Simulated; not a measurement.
# Which axis? Three views of EuCo₂As₂

EuCo₂As₂, tetragonal, space group I4/mmm (No. 139); a = 4.023 Å and c = 10.480 Å. The picture shows the structure after relaxing cell and atoms with PBE.

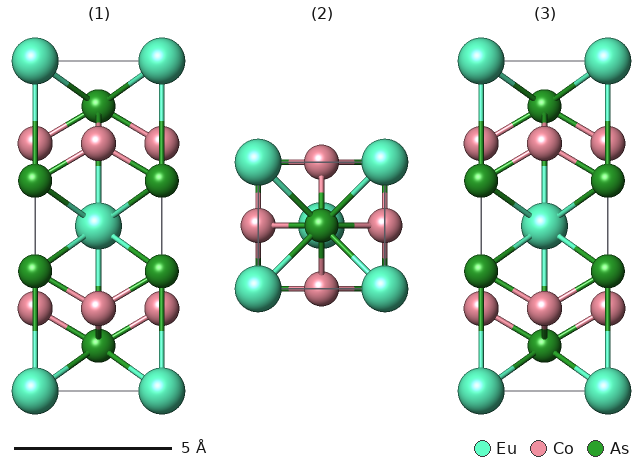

## Exercises

1. Which panel looks down c?

## Answers

1. Panel (2). Down c the outline of a tetragonal cell is a square, 4.02 Å on a side. The other two show rectangles of 4.02 by 10.48 Å.

Atoms that lie behind one another merge in such a view: the 27 balls drawn show at 17 places down a, 17 places down b and 9 places down c.

Run time: 94 s on 8 threads of Arm Neoverse V2, shared host (cell relaxation, PBE, spin-polarised, EuCo2As2, 5 atoms, k-mesh 8×8×8, cutoff 420 eV).
